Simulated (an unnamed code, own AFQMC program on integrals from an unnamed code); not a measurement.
# BCN (triplet): AFQMC on the coupled-cluster ladder at angle B1–C2–N3 = 139.5°, cc-pVDZ

How near does AFQMC come to the top of the ladder for BCN (triplet)?

Computed with the unnamed code, Gaussian basis, and an in-house AFQMC program on its integrals; all values are calculated. Level: cc-pVDZ, frozen cores.

Plan: PBE (unrestricted); r2SCAN (unrestricted); PBE0 (unrestricted); B3LYP (unrestricted); wB97M-V (unrestricted); B2PLYP (unrestricted); CCSD(T) on UHF; CCSDT(Q) on UHF; Phaseless AFQMC, CISD trial on UHF.

1 further run of the same task is left out (it didn't finish). Runs told in other sessions of the task aren't counted.

### 1 The system

The geometry derives from a PBE0/def2-TZVP stationary point (not a proven minimum). One angle is set to the value named; bond lengths are kept.

3 atoms, charge 0, spin multiplicity 3.

Atoms are counted from 1 here; the program's logs count them from 0.

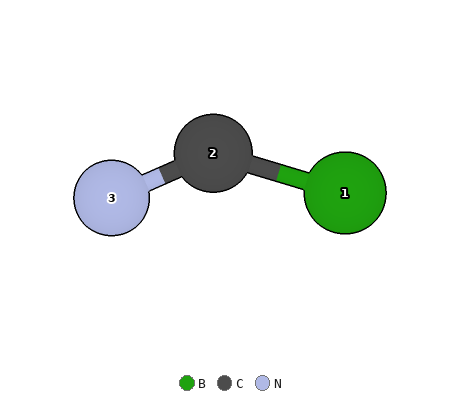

The structure; boron green, carbon dark grey, nitrogen light blue; atoms are numbered from 1 in the order of the file.

### 2 PBE (unrestricted)

in.yaml

```yaml
crystal:
  periodic: [false, false, false]
  atoms:
    - {symbol: B, position_ang: [0.200885, 0.000000, 1.378615]}
    - {symbol: C, position_ang: [-0.301262, 0.000000, 0.017487]}
    - {symbol: N, position_ang: [0.103280, 0.000000, -1.079071]}
basis:
  gaussian: {orbitals: cc-pVDZ}
magnetization: {spin_polarized: true, initial_magnetization: 2}
hamiltonian: {xc: {name: PBE}}
output: {orbitals: {seedname: orbitals}}
```

The run is started by

```console
dft run in.yaml --threads 1 --pin off --events-out ev --progress --plain --max-ram 1382MiB
```

The program printed:

```text
Functional definition: PBE
  name "PBE"
  cite "Perdew, Burke & Ernzerhof, Phys. Rev. Lett. 77, 3865 (1996) doi:10.1103/PhysRevLett.77.3865"
  parent pbe
  parameter kappa = 0.804
  parameter beta = 0.06672455060314922
  exchange = pbe_x(kappa = kappa, mu = beta*pi^2/3)
  correlation = pbe_c(beta = beta)
532 factors; their error is unknown
mean field evaluation 1: about -3186.4362 eV, gradient 3.5e1 eV
mean field evaluation 2: about -3057.7475 eV, gradient 1.3e2 eV
mean field evaluation 4: about -3191.2529 eV, gradient 2.4e1 eV
mean field evaluation 8: about -3193.6905 eV, gradient 6.1e-2 eV
mean field evaluation 16: about -3193.6654 eV, gradient 6.2e-5 eV
mean field evaluation 32: about -3193.3843 eV, gradient 3.1e-1 eV
mean field -3193.66536108 eV, -117.3650372754 hartree, gradient 8.9e-6 eV, S^2 2.008347; 4 other end points of the search recorded, 0 dependent functions left out
reference -3193.66538495 eV, -117.3650381526 hartree; 10, 8 occupied and 32, 34 virtual orbitals, 532 factors
Total energy: -3193.66538495 eV, -117.3650381526 hartree
```

Wall time 0.54 s (1 thread of AMD EPYC 9R45 (Zen 5), shared host).

From the report: ⟨S²⟩ of the determinant 2.008 (pure triplet: 2.00).

### 3 r2SCAN (unrestricted)

Changes to in.yaml since step 2:

```diff
@@ -9,3 +9,2 @@
 magnetization: {spin_polarized: true, initial_magnetization: 2}
-hamiltonian: {xc: {name: PBE}}
-output: {orbitals: {seedname: orbitals}}
+hamiltonian: {xc: {name: r2SCAN}}
```

Same command.

The program printed:

```text
Functional definition: r2SCAN
  name "r2SCAN"
  cite "Furness, Kaplan, Ning, Perdew & Sun, J. Phys. Chem. Lett. 11, 8208 (2020) doi:10.1021/acs.jpclett.0c02405"
  cite "Furness, Kaplan, Ning, Perdew & Sun, J. Phys. Chem. Lett. 11, 9248 (2020) doi:10.1021/acs.jpclett.0c03077"
  parent r2scan
  parameter k0 = 0.174
  parameter k1 = 0.065
  parameter a1 = 4.9479
  exchange = r2scan_x(k0 = k0, k1 = k1, a1 = a1)
  correlation = r2scan_c
532 factors; their error is unknown
mean field evaluation 1: about -3189.5877 eV, gradient 3.2e1 eV
mean field evaluation 2: about -3085.1442 eV, gradient 1.2e2 eV
mean field evaluation 4: about -3194.5314 eV, gradient 1.9e1 eV
mean field evaluation 8: about -3196.0927 eV, gradient 4.8e-2 eV
mean field evaluation 16: about -3196.0732 eV, gradient 1.6e-4 eV
mean field evaluation 32: about -3195.7583 eV, gradient 1.2e-5 eV
mean field -3196.07323680 eV, -117.4535250761 hartree, gradient 8.2e-6 eV, S^2 2.014316; 4 other end points of the search recorded, 0 dependent functions left out
reference -3196.07324449 eV, -117.4535253587 hartree; 10, 8 occupied and 32, 34 virtual orbitals, 532 factors
Total energy: -3196.07324449 eV, -117.4535253587 hartree
```

Run time: 1.3 s. Hardware: 1 thread of AMD EPYC 9R45 (Zen 5), shared host.

From the report: ⟨S²⟩ of the determinant 2.014 (pure triplet: 2.00).

### 4 PBE0 (unrestricted)

Changes to in.yaml since step 3:

```diff
@@ -9,2 +9,3 @@
 magnetization: {spin_polarized: true, initial_magnetization: 2}
-hamiltonian: {xc: {name: r2SCAN}}
+hamiltonian: {xc: {name: PBE0}}
+output: {orbitals: {seedname: orbitals}}
```

The command is unchanged.

The program printed:

```text
Functional definition: PBE0
  name "PBE0"
  cite "Adamo & Barone, J. Chem. Phys. 110, 6158 (1999) doi:10.1063/1.478522"
  cite "Perdew, Burke & Ernzerhof, Phys. Rev. Lett. 77, 3865 (1996) doi:10.1103/PhysRevLett.77.3865"
  parent pbe
  parameter a = 0.25
  parameter kappa = 0.804
  parameter beta = 0.06672455060314922
  exchange = (1 - a)*pbe_x(kappa = kappa, mu = beta*pi^2/3) + a*exact_x
  correlation = pbe_c(beta = beta)
404 factors; integrals over basis functions are off by at most 7.7e-4 eV
mean field evaluation 1: about -3187.9971 eV, gradient 3.0e1 eV
mean field evaluation 2: about -3120.1887 eV, gradient 1.0e2 eV
mean field evaluation 4: about -3193.1380 eV, gradient 1.1e1 eV
mean field evaluation 8: about -3193.7688 eV, gradient 5.0e-1 eV
mean field evaluation 16: about -3193.7707 eV, gradient 4.8e-4 eV
mean field -3193.77065500 eV, -117.3689067558 hartree, gradient 1.4e-5 eV, S^2 2.013626; 1 other end points of the search recorded, 0 dependent functions left out
reference -3193.77067300 eV, -117.3689074172 hartree; 10, 8 occupied and 32, 34 virtual orbitals, 404 factors
Total energy: -3193.77067300 eV, -117.3689074172 hartree
```

It took 0.51 s on 1 thread of AMD EPYC 9R45 (Zen 5), shared host.

From the report: ⟨S²⟩ of the determinant 2.014 (pure triplet: 2.00).

### 5 B3LYP (unrestricted)

Changes to in.yaml since step 4:

```diff
@@ -9,3 +9,2 @@
 magnetization: {spin_polarized: true, initial_magnetization: 2}
-hamiltonian: {xc: {name: PBE0}}
-output: {orbitals: {seedname: orbitals}}
+hamiltonian: {xc: {name: B3LYP}}
```

Launched as before.

The program printed:

```text
Functional definition: B3LYP
  name "B3LYP"
  cite "Stephens, Devlin, Chabalowski & Frisch, J. Phys. Chem. 98, 11623 (1994) doi:10.1021/j100096a001"
  cite "Becke, Phys. Rev. A 38, 3098 (1988) doi:10.1103/PhysRevA.38.3098"
  cite "Lee, Yang & Parr, Phys. Rev. B 37, 785 (1988) doi:10.1103/PhysRevB.37.785"
  cite "Vosko, Wilk & Nusair, Can. J. Phys. 58, 1200 (1980) doi:10.1139/p80-159"
  parameter a0 = 0.2
  parameter ax = 0.72
  parameter ac = 0.81
  exchange = (1 - a0 - ax)*slater_x + ax*b88_x + a0*exact_x
  correlation = (1 - ac)*vwn_rpa_c + ac*lyp_c
404 factors; integrals over basis functions are off by at most 7.7e-4 eV
mean field evaluation 1: about -3191.3463 eV, gradient 3.2e1 eV
mean field evaluation 2: about -3102.8945 eV, gradient 1.1e2 eV
mean field evaluation 4: about -3196.8736 eV, gradient 1.3e1 eV
mean field evaluation 8: about -3197.7510 eV, gradient 4.1e-1 eV
mean field evaluation 16: about -3197.7523 eV, gradient 1.9e-4 eV
mean field -3197.75229885 eV, -117.5152294682 hartree, gradient 7.3e-6 eV, S^2 2.010394; 1 other end points of the search recorded, 0 dependent functions left out
reference -3197.75245869 eV, -117.5152353422 hartree; 10, 8 occupied and 32, 34 virtual orbitals, 404 factors
Total energy: -3197.75245869 eV, -117.5152353422 hartree
```

Run time: 0.54 s. Hardware: 1 thread of AMD EPYC 9R45 (Zen 5), shared host.

From the report: ⟨S²⟩ of the determinant 2.010 (pure triplet: 2.00).

### 6 wB97M-V (unrestricted)

Changes to in.yaml since step 5:

```diff
@@ -9,2 +9,3 @@
 magnetization: {spin_polarized: true, initial_magnetization: 2}
-hamiltonian: {xc: {name: B3LYP}}
+hamiltonian: {xc: {name: wB97M-V}}
+output: {orbitals: {seedname: orbitals}}
```

Same command.

The program printed:

```text
Functional definition: wB97M-V
  name "wB97M-V"
  cite "Mardirossian & Head-Gordon, J. Chem. Phys. 144, 214110 (2016) doi:10.1063/1.4952647"
  cite "Becke, J. Chem. Phys. 107, 8554 (1997) doi:10.1063/1.475007"
  cite "Vydrov & Van Voorhis, J. Chem. Phys. 133, 244103 (2010) doi:10.1063/1.3521275"
  # Of w^i u^j: cxij and so on, Table III.
  parameter omega = 0.3/bohr
  parameter cx = 0.15
  parameter cx01 = 1.007
  parameter cx10 = 0.259
  parameter css00 = 0.443
  parameter css04 = -1.437
  parameter css10 = -4.535
  parameter css20 = -3.390
  parameter css43 = 4.278
  parameter cos00 = 1.000
  parameter cos10 = 1.358
  parameter cos20 = 2.924
  parameter cos21 = -8.812
  parameter cos60 = -1.390
  parameter cos61 = 9.142
  parameter b = 6.0
  parameter c = 0.01
  gx(w, u) = 1 - cx + cx01*u + cx10*w
  gss(w, u) = css00 + css04*u^4 + css10*w + css20*w^2 + css43*w^4*u^3
  gos(w, u) = cos00 + cos10*w + (cos20 + cos21*u)*w^2 + (cos60 + cos61*u)*w^6
  exchange = spin_sum(e_x_unif_sr(omega)*gx(b97_w, b97_u_x)) + cx*exact_x_sr(omega) + exact_x_lr(omega)
  correlation = spin_sum(e_c_pw_mod_same_spin*gss(b97_w, b97_u_same))
      + integral(e_c_pw_mod_opposite_spin*gos(b97_w_opposite, b97_u_opposite)) + vv10(b, c)
404 factors; integrals over basis functions are off by at most 7.7e-4 eV
115 factors; integrals over basis functions are off by at most 9.5e-6 eV
mean field evaluation 1: about -3191.3296 eV, gradient 2.7e1 eV
mean field evaluation 2: about -3180.6690 eV, gradient 5.5e1 eV
mean field evaluation 4: about -3196.3684 eV, gradient 3.6e0 eV
mean field evaluation 8: about -3196.6048 eV, gradient 1.8e-1 eV
mean field evaluation 16: about -3196.6058 eV, gradient 1.3e-3 eV
mean field -3196.60582312 eV, -117.4730972623 hartree, gradient 8.7e-6 eV, S^2 2.010407; 1 other end points of the search recorded, 0 dependent functions left out
reference -3196.60584821 eV, -117.4730981844 hartree; 10, 8 occupied and 32, 34 virtual orbitals, 404 factors
Total energy: -3196.60584821 eV, -117.4730981844 hartree
```

Run time: 1.6 s. Hardware: 1 thread of AMD EPYC 9R45 (Zen 5), shared host.

From the report: ⟨S²⟩ of the determinant 2.010 (pure triplet: 2.00).

### 7 B2PLYP (unrestricted)

Changes to in.yaml since step 6:

```diff
@@ -9,3 +9,3 @@
 magnetization: {spin_polarized: true, initial_magnetization: 2}
-hamiltonian: {xc: {name: wB97M-V}}
-output: {orbitals: {seedname: orbitals}}
+hamiltonian: {xc: {name: B2PLYP}}
+correlation: {electrons: outside_noble_gas}
```

Same command.

The program printed:

```text
Functional definition: B2PLYP
  name "B2PLYP"
  cite "Grimme, J. Chem. Phys. 124, 034108 (2006) doi:10.1063/1.2148954"
  cite "Becke, Phys. Rev. A 38, 3098 (1988) doi:10.1103/PhysRevA.38.3098"
  cite "Lee, Yang & Parr, Phys. Rev. B 37, 785 (1988) doi:10.1103/PhysRevB.37.785"
  parameter a = 0.53
  parameter c = 0.27
  exchange = (1 - a)*b88_x + a*exact_x
  correlation = (1 - c)*lyp_c + c*(mp2_os + mp2_ss)
404 factors; integrals over basis functions are off by at most 7.7e-4 eV
mean field evaluation 1: about -3186.3535 eV, gradient 2.7e1 eV
mean field evaluation 2: about -3186.6554 eV, gradient 2.6e1 eV
mean field evaluation 4: about -3191.3190 eV, gradient 5.0e0 eV
mean field evaluation 8: about -3191.7407 eV, gradient 4.7e-1 eV
mean field evaluation 16: about -3191.7460 eV, gradient 3.7e-3 eV
mean field evaluation 32: about -3191.6575 eV, gradient 4.8e-1 eV
mean field -3191.74598300 eV, -117.2945014323 hartree, gradient 3.2e-6 eV, S^2 2.027243; 4 other end points of the search recorded, 0 dependent functions left out
3 core orbitals not correlated: weight in the atoms' cores, before any rotation towards them, 1.000 or more for the frozen orbitals, at most 0.000 for the correlated occupied ones
reference -3191.74608477 eV, -117.2945051722 hartree; 7, 5 occupied and 32, 34 virtual orbitals, 404 factors
second order -10.55221181 eV of doubles, -0.00000000 eV of singles
Total energy: -3194.59518196 eV, -117.3992075627 hartree
```

It took 0.96 s on 1 thread of AMD EPYC 9R45 (Zen 5), shared host.

From the report: ⟨S²⟩ of the determinant 2.027 (pure triplet: 2.00).

(Continued in part 2 of 2.)
